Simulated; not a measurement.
# Phonon dispersion of Zn

Zinc (Zn) in the hexagonal space group P6₃/mmc; a = 2.640 Å and c = 5.063 Å. Frequencies computed with PBE by linear response on a 6 × 6 × 2 mesh of wavevectors (a plane-wave cutoff of 420 eV and 24 × 24 × 10 k-points), at the computed lattice constants. The density of states is smoothed a little.

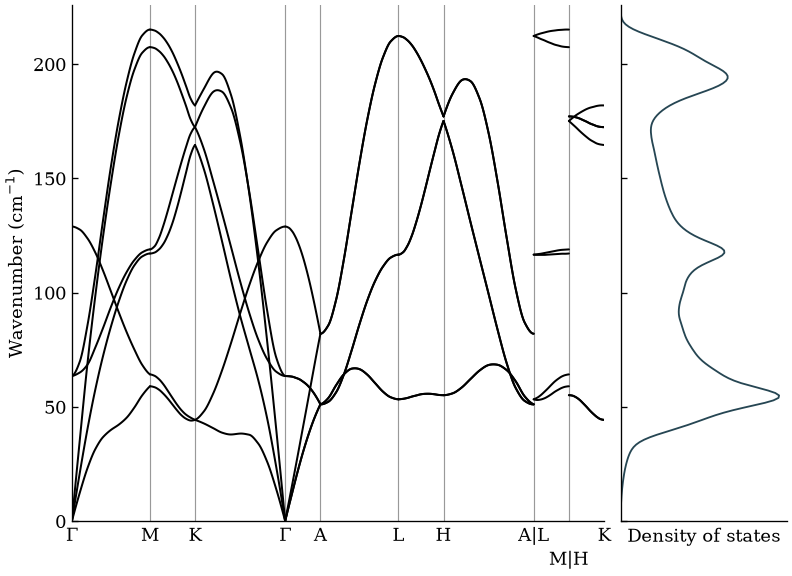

## Exercises

1. Which of the acoustic branches coincide along a line from Γ?
2. How many atoms does the primitive cell hold, judging by the number of branches?
3. What is the highest frequency on the path, in cm⁻¹ and in THz?

## Answers

1. Along Γ–A, for example, the two lowest branches coincide: they are the transverse acoustic pair, which reaches 51.1 cm⁻¹ at A.
2. Two: there are 6 branches, three for each atom.
3. 215 cm⁻¹, which is 6.45 THz.

The run (DFPT phonons, PBE, Zn, 2 atoms, k-mesh 24×24×10, cutoff 420 eV, q-mesh 6×6×2) took 13 min on 4 threads of Arm Neoverse V1, shared host.
